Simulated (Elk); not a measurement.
**RbVF3: moments or none**

Aim: find out whether RbVF3 carries moments when they start parallel, and what they gain.

Calculated with Elk 11.2.3 (patched build); PBE with U = 3.46 eV, J = 0.90 eV on V d; all-electron APW+lo, Dirac cores, scalar-relativistic bands.

## (1) Set-up

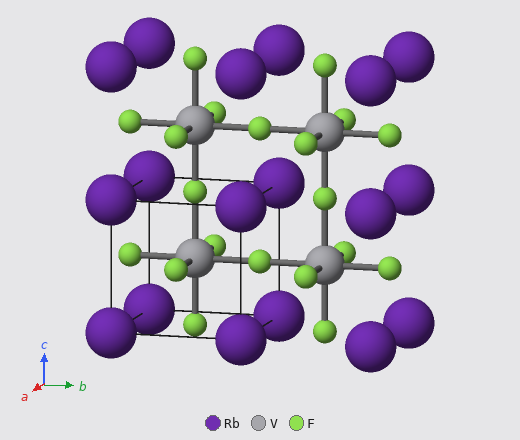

The cell as given, slightly off an axis (rubidium purple, vanadium grey, fluorine green). 1×2×2 cells are drawn. Some periodic images of atoms are drawn too.

## (2) Start 1: ferro +

The parallel start comes first: it fits the smallest cell, keeps the most symmetry and shows whether parallel moments form. A Hubbard U of customary size acts on the open shell; it was not fitted to this crystal.

The last three numbers of an atom's line are a seed field in its sphere. It points against the wanted moment and shrinks by the factor reducebf each loop.

The input, elk.in:

```
tasks
  0
  33
  73

xctype
  20

rgkmax
  7.0

nempty
  12

swidth
  0.003

reducebf
  0.6

epsengy
  1e-05

maxscl
  100

lmaxi
  2

spinpol
  .true.

sppath
  './'

avec
  7.90283465318 0.00000000000 0.00000000000
  0.00000000000 7.90283465318 0.00000000000
  0.00000000000 0.00000000000 7.90283465318

atoms
  3
  'Rb.in'
  1
  0.0000000000 0.0000000000 0.0000000000   0.000000 0.000000 0.000000
  'V.in'
  1
  0.5000000000 0.5000000000 0.5000000000   0.000000 0.000000 -0.300000
  'F.in'
  3
  0.5000000000 0.5000000000 0.0000000000   0.000000 0.000000 0.000000
  0.0000000000 0.5000000000 0.5000000000   0.000000 0.000000 0.000000
  0.5000000000 0.0000000000 0.5000000000   0.000000 0.000000 0.000000

ngridk
  6 6 6

dft+u
  1 1
  2 2 0.127153 0.033074

plot3d
  0 0 0
  1 0 0
  0 1 0
  0 0 1
  21 21 21
```

Started as:

```console
$ OMP_NUM_THREADS=2 elk
```

Numbers of over 12 decimals in the logs are rounded to 6 here.

Log:

```text
Warning(gndstate): forces or DFT+U at lmaxo under 8 : 6
  [figures from our tests cut]: type lmaxo 8 and lmaxapw 10

--- INFO.OUT ---
┌─────────────────────────┐
│ Elk code version 11.2.3 │
└─────────────────────────┘

All units are atomic (Hartree, Bohr, etc.)

┌─────────────────────────────────────────────────┐
│ Ground-state run starting from atomic densities │
└─────────────────────────────────────────────────┘

Lattice vectors :
   7.902834653       0.000000000       0.000000000
   0.000000000       7.902834653       0.000000000
   0.000000000       0.000000000       7.902834653

Reciprocal lattice vectors :
  0.7950546333       0.000000000       0.000000000
   0.000000000      0.7950546333       0.000000000
   0.000000000       0.000000000      0.7950546333

Unit cell volume      :    493.5699226
Brillouin zone volume :   0.5025634709

Muffin-tin inner radius fraction :   0.1000000000E-01

Nuclei treated as point charges

Species : 1 (Rb)
 parameters loaded from : Rb.in
 name : rubidium
 nuclear charge    :   -37.00000000
 electronic charge :    37.00000000
 atomic mass :    155798.2686
 muffin-tin radius :    2.600000000
 number of radial points in muffin-tin :   1193
 inner part over the whole radius :   0.9947532429E-02
 number on inner part of muffin-tin    :    847
 approximate nuclear radius :   0.7999050501E-04
 number of mesh points to nuclear radius :    413
 atomic positions (lattice), magnetic fields (Cartesian) :
  1 :   0.00000000  0.00000000  0.00000000    0.00000000  0.00000000  0.00000000

Species : 2 (V)
 parameters loaded from : V.in
 name : vanadium
 nuclear charge    :   -23.00000000
 electronic charge :    23.00000000
 atomic mass :    92860.67382
 muffin-tin radius :    2.128045815
 number of radial points in muffin-tin :    993
 inner part over the whole radius :   0.9964938917E-02
 number on inner part of muffin-tin    :    697
 approximate nuclear radius :   0.6897515165E-04
 number of mesh points to nuclear radius :    329
 atomic positions (lattice), magnetic fields (Cartesian) :
  1 :   0.50000000  0.50000000  0.50000000    0.00000000  0.00000000 -0.30000000

Species : 3 (F)
 parameters loaded from : F.in
 name : fluorine
 nuclear charge    :   -9.000000000
 electronic charge :    9.000000000
 atomic mass :    34631.97045
 muffin-tin radius :    1.773371512
 number of radial points in muffin-tin :    593
 inner part over the whole radius :   0.9822490887E-02
 number on inner part of muffin-tin    :    408
 approximate nuclear radius :   0.5278478738E-04
 number of mesh points to nuclear radius :    176
 atomic positions (lattice), magnetic fields (Cartesian) :
  1 :   0.50000000  0.50000000  0.00000000    0.00000000  0.00000000  0.00000000
  2 :   0.00000000  0.50000000  0.50000000    0.00000000  0.00000000  0.00000000
  3 :   0.50000000  0.00000000  0.50000000    0.00000000  0.00000000  0.00000000

Total number of atoms per unit cell :    5
Total muffin-tin volume :    184.0720596
 ratio of muffin-tin to unit cell volume :   0.3729401877

Spin treatment :
 spin-polarised
 global magnetic field (Cartesian) :    0.000000000       0.000000000       0.000000000
 collinear magnetisation in z-direction

Number of Bravais lattice symmetries :   48
Number of crystal symmetries         :   48
Crystal has inversion symmetry
Real symmetric eigensolver will be used

k-point grid :      6     6     6
k-point offset :    0.000000000       0.000000000       0.000000000
k-point set is reduced with full crystal symmetry group
Total number of k-points :       20

Muffin-tin radius times maximum |G+k| :    7.000000000
 using average radius
Maximum |G+k| for APW functions       :    3.483224668
Maximum (1/2)|G+k|²                   :    6.066427043
Maximum |G| for potential and density :    12.00000000
Constant for pseudocharge density :    8
 order of it for each species :   15  15  15
 order of it for pair densities of each species (exact exchange by exxq0 0: 15) :   15  11   6
Radial integration step length :    1

G-vector grid sizes :     32    32    32
Number of G-vectors :    14363

Maximum angular momentum used for
 APW functions            :    8
 outer part of muffin-tin :    6
 inner part of muffin-tin :    2

Total nuclear charge    :   -87.00000000
Total core charge       :    44.00000000
Total valence charge    :    43.00000000
Total excess charge     :    0.000000000
Total electronic charge :    87.00000000

Effective Wigner radius, rₛ :    1.106403671

Number of empty states         :     60
Total number of valence states :    164
Total number of core states    :     44

Third-order local-orbitals added for an l without core states : T
Total number of local-orbitals :     59

Exchange-correlation functional :     20     0     0
 Perdew-Burke-Ernzerhof, Phys. Rev. Lett. 77, 3865 (1996)
 gradient requirement :    1
 generalised gradient approximation (GGA)

DFT+U calculation
 fully localised limit (FLL)
 see Phys. Rev. B 52, R5467 (1995)
 species : 2 (V), l = 2, U =   0.12715300, J =   0.03307400

Smearing type :    3
 Fermi-Dirac
Smearing width :   0.3000000000E-02
Effective electronic temperature (K) :    947.3250744

Mixing type :    3
 Broyden mixing, J. Phys. A: Math. Gen. 17, L317 (1984)

Kohn-Sham potential initialised from atomic data

┌──────────────────────────────┐
│ Self-consistent loop started │
└──────────────────────────────┘

┌─────────────────┐
│ Loop number : 1 │
└─────────────────┘

Energies :
 Fermi                       :     0.80988346409052E-01
 sum of occupied eigenvalues :     -2462.3365591705
 electron kinetic            :      4328.4414591097
 core electron kinetic       :      4128.3231147105
 Coulomb                     :     -8381.6037179014
 Coulomb potential           :     -6546.9781204292
 nuclear-nuclear             :     -569.77532228185
 electron-nuclear            :     -9090.1061605794
 Hartree                     :      1278.2777649598
 Madelung                    :     -5108.1146576868
 xc potential                :     -243.68594947491
 xc effective B-field        :    -0.162510
 external B-field            :      0.000000
 exchange                    :     -174.45392761732
 correlation                 :     -3.754931
 DFT+U                       :     0.101384
 electron entropic           :    -0.16694011227835E-02
 total energy                :     -4231.2714031201
 (external B-field energy excluded from total)

Density of states at Fermi energy :    53.91267247
 (states/Hartree/unit cell)

Estimated indirect band gap :   0.3047999305E-02
 from k-point 20 to k-point 5
Estimated direct band gap   :   0.9221904064E-02
 at k-point 2

Charges :
 core                        :    44.00000000
[...]
atom 3                    :   0.3107014083E-01
 total in muffin-tins        :    2.610198341
 total moment                :    2.999867020

┌─────────────────┐
│ Loop number : 2 │
└─────────────────┘

Energies :
 Fermi                       :     0.87586460417900E-01
 sum of occupied eigenvalues :     -2462.3027201442
 electron kinetic            :      4324.1740472229
 core electron kinetic       :      4126.1864593384
 Coulomb                     :     -8381.7914735110
 Coulomb potential           :     -6546.8480021750
 nuclear-nuclear             :     -569.77532228185
 electron-nuclear            :     -9090.6131883192
 Hartree                     :      1278.5970370900
 Madelung                    :     -5108.3674724235
 xc potential                :     -239.47028789899
 xc effective B-field        :    -0.173067
 external B-field            :      0.000000
 exchange                    :     -174.49690392229
 correlation                 :     -3.753529
 DFT+U                       :     0.113889
 electron entropic           :    -0.89593708430592E-07
 total energy                :     -4235.7539697024
 (external B-field energy excluded from total)

Density of states at Fermi energy :   0.7108810338E-03
 (states/Hartree/unit cell)

Estimated indirect band gap :   0.7121508753E-01
 from k-point 20 to k-point 1
Estimated direct band gap   :   0.8190315677E-01
 at k-point 10

Charges :
 core                        :    44.00000000
 valence                     :    43.00000000
 interstitial                :    4.320038651
 muffin-tins (core leakage)
  species : 1 (Rb)
   atom 1                    :    35.30492416     (  0.9406733440E-04)
  species : 2 (V)
   atom 1                    :    20.89426505     ( -0.2126144434E-06)
  species : 3 (F)
   atom 1                    :    8.826924046     ( -0.2853217422E-06)
   atom 2                    :    8.826924046     ( -0.2853217422E-06)
   atom 3                    :    8.826924046     ( -0.2853217422E-06)
 total in muffin-tins        :    82.67996135
 total calculated charge     :    86.99957495
 total charge                :    87.00000000
 error                       :   0.4250470661E-03

Moments :
 interstitial                :   0.3637438784
 muffin-tins
  species : 1 (Rb)
   atom 1                    :   0.4988898711E-02
  species : 2 (V)
   atom 1                    :    2.541434814
  species : 3 (F)
   atom 1                    :   0.2990905468E-01
   atom 2                    :   0.2990905468E-01
   atom 3                    :   0.2990905468E-01
 total in muffin-tins        :    2.636150877
 total moment                :    2.999894755

RMS change in Kohn-Sham potential (target) :    2.640413448     (  0.1000000000E-05)
Absolute change in total energy (target)   :    4.482566582     (  0.1000000000E-04)

[... loops 3 to 17 left out ...]

┌──────────────────┐
│ Loop number : 18 │
└──────────────────┘

Energies :
 Fermi                       :     0.235194
 sum of occupied eigenvalues :     -2450.4557534165
 electron kinetic            :      4325.2020306132
 core electron kinetic       :      4127.7437711814
 Coulomb                     :     -8378.2362491731
 Coulomb potential           :     -6544.8995182226
 nuclear-nuclear             :     -569.77532228185
 electron-nuclear            :     -9085.2469119723
 Hartree                     :      1276.7859850811
 Madelung                    :     -5105.7864900618
 xc potential                :     -230.58543729807
 xc effective B-field        :    -0.172827
 external B-field            :      0.000000
 exchange                    :     -174.00158935065
 correlation                 :     -3.754072
 DFT+U                       :     0.114383
 electron entropic           :    -0.53557702700165E-08
 total energy                :     -4230.6754966405
 (external B-field energy excluded from total)

Density of states at Fermi energy :   0.4027666314E-04
 (states/Hartree/unit cell)

Estimated indirect band gap :   0.7875169625E-01
 from k-point 20 to k-point 1
Estimated direct band gap   :   0.1188154780
 at k-point 10

Charges :
 core                        :    44.00000000
 valence                     :    43.00000000
 interstitial                :    4.630917800
 muffin-tins (core leakage)
  species : 1 (Rb)
   atom 1                    :    35.43547541     (  0.9327560169E-04)
  species : 2 (V)
   atom 1                    :    20.95735450     ( -0.2125885050E-06)
  species : 3 (F)
   atom 1                    :    8.658750764     ( -0.2852983378E-06)
   atom 2                    :    8.658750764     ( -0.2852983378E-06)
   atom 3                    :    8.658750764     ( -0.2852983378E-06)
 total in muffin-tins        :    82.36908220
 total calculated charge     :    86.99959170
 total charge                :    87.00000000
 error                       :   0.4082973459E-03

Moments :
 interstitial                :   0.3800040115
 muffin-tins
  species : 1 (Rb)
   atom 1                    :   0.2980558965E-02
  species : 2 (V)
   atom 1                    :    2.536707520
  species : 3 (F)
   atom 1                    :   0.2673212662E-01
   atom 2                    :   0.2673212662E-01
   atom 3                    :   0.2673212662E-01
 total in muffin-tins        :    2.619884459
 total moment                :    2.999888471

RMS change in Kohn-Sham potential (target) :   0.1870311738E-06 (  0.1000000000E-05)
Absolute change in total energy (target)   :   0.8208822692E-05 (  0.1000000000E-04)

Convergence targets achieved

┌──────────────────┐
│ Loop number : 19 │
└──────────────────┘

Energies :
 Fermi                       :     0.235194
 sum of occupied eigenvalues :     -2450.4557547945
 electron kinetic            :      4325.2020295149
 core electron kinetic       :      4127.7437680959
 Coulomb                     :     -8378.2362484100
 Coulomb potential           :     -6544.8995177877
 nuclear-nuclear             :     -569.77532228185
 electron-nuclear            :     -9085.2469108882
 Hartree                     :      1276.7859847600
 Madelung                    :     -5105.7864895162
 xc potential                :     -230.58543884534
 xc effective B-field        :    -0.172827
 external B-field            :      0.000000
 exchange                    :     -174.00158924242
 correlation                 :     -3.754072
 DFT+U                       :     0.114383
 electron entropic           :    -0.53559708571008E-08
 total energy                :     -4230.6754968821
 (external B-field energy excluded from total)

Density of states at Fermi energy :   0.4027828117E-04
 (states/Hartree/unit cell)

Estimated indirect band gap :   0.7875145448E-01
 from k-point 20 to k-point 1
Estimated direct band gap   :   0.1188153311
 at k-point 10

Charges :
 core                        :    44.00000000
 valence                     :    43.00000000
 interstitial                :    4.630917842
 muffin-tins (core leakage)
  species : 1 (Rb)
   atom 1                    :    35.43547549     (  0.9327559649E-04)
  species : 2 (V)
   atom 1                    :    20.95735442     ( -0.2125891356E-06)
  species : 3 (F)
   atom 1                    :    8.658750750     ( -0.2852978751E-06)
   atom 2                    :    8.658750750     ( -0.2852978751E-06)
   atom 3                    :    8.658750750     ( -0.2852978751E-06)
 total in muffin-tins        :    82.36908216
 total calculated charge     :    86.99959170
 total charge                :    87.00000000
 error                       :   0.4082973734E-03

Moments :
 interstitial                :   0.3800042190
 muffin-tins
  species : 1 (Rb)
   atom 1                    :   0.2980592832E-02
  species : 2 (V)
   atom 1                    :    2.536706918
  species : 3 (F)
   atom 1                    :   0.2673224685E-01
   atom 2                    :   0.2673224685E-01
   atom 3                    :   0.2673224685E-01
 total in muffin-tins        :    2.619884252
 total moment                :    2.999888471

┌──────────────────────────────┐
│ Self-consistent loop stopped │
└──────────────────────────────┘

Warning : forces or DFT+U at lmaxo under 8 : 6

Wrote STATE.OUT
```

Elapsed: 2.7 min, on 2 threads of Arm Neoverse V2, shared host; peak memory 0.24 GiB.

Spin moment in the muffin-tin sphere by atom:

```csv
atom,spin moment in the muffin-tin sphere (μB)
Rb1,0.00
V2,2.54
F3,0.03
F4,0.03
F5,0.03
```

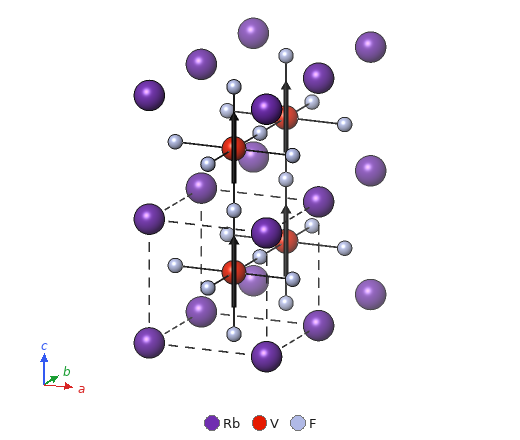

Spin moment in the muffin-tin sphere as arrows, the longest 2.54 μB. Up and down stand for the sign. Arrows give size and sign along the axis of quantisation, drawn up and down the page. 1×2×2 cells are drawn. Some periodic images of atoms are drawn too.

Read from the output:

* density of states at the Fermi level: 1.48e-6 states/eV/cell
* moment between the spheres: 0.3800 μB
* magnetization: 3.000 μB
* final state: ferromagnetic

After 19 cycles the largest moment stands at 2.54 μB.

[end of part 1 of 2]

[Logs and program files are shortened in this print: banners, set-up blocks, solver, clock and traceback lines can be left out without a mark of their own.]

[Logs are printed without paths, hosts, clocks, repeated set-up lines and the standing remarks that a program may print on its own settings, such as how far it seeks lower states.]

[Hosts, paths, dates, database ids (printed as entryN), source tags and the programs' standing remarks are cut or masked in the printed files.]

[Where a cell is said to come from a database of computed structures, the database is the Materials Project.]
